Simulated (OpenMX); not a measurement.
Be

```yaml
crystal:
  lattice:
    - [-1.24570, -1.25478, 1.19606]
    - [-1.26017, 1.24167, -1.22363]
    - [1.23259, -1.29099, -1.24538]
  atoms:
    - { symbol: Be, position: [0.50000, 0.50000, 0.50000] }
```

Space group P-1; a structure from a database of computed crystals, not necessarily the ambient phase; changed on purpose from its base cell (cell strained at random at fixed volume).

Computed with OpenMX Kohn-Sham DFT of a periodic cell, LDA, OpenMX 2013 PBE set (OpenMX 3.8.5).

Predict the valence pseudo-density between the atoms.

Be–Be (2.15 Å): the density is about 0.27 e/Å³ at the midpoint.
Be–Be (2.18 Å): ρ is about 0.27 e/Å³ halfway.

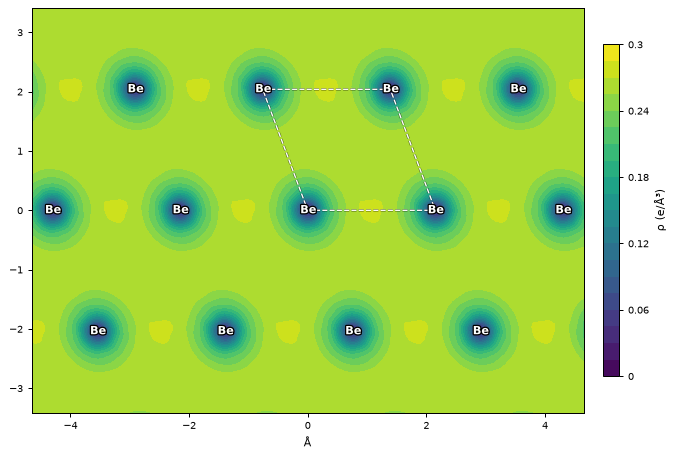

Computed valence pseudo-density on the (100) plane of the conventional cell. 

The density is the valence pseudo-density of a pseudopotential calculation; it isn't the true density close to the nuclei.

The OpenMX run behind this needed 50 s on one thread of Arm Neoverse V2. The host was shared with other jobs.
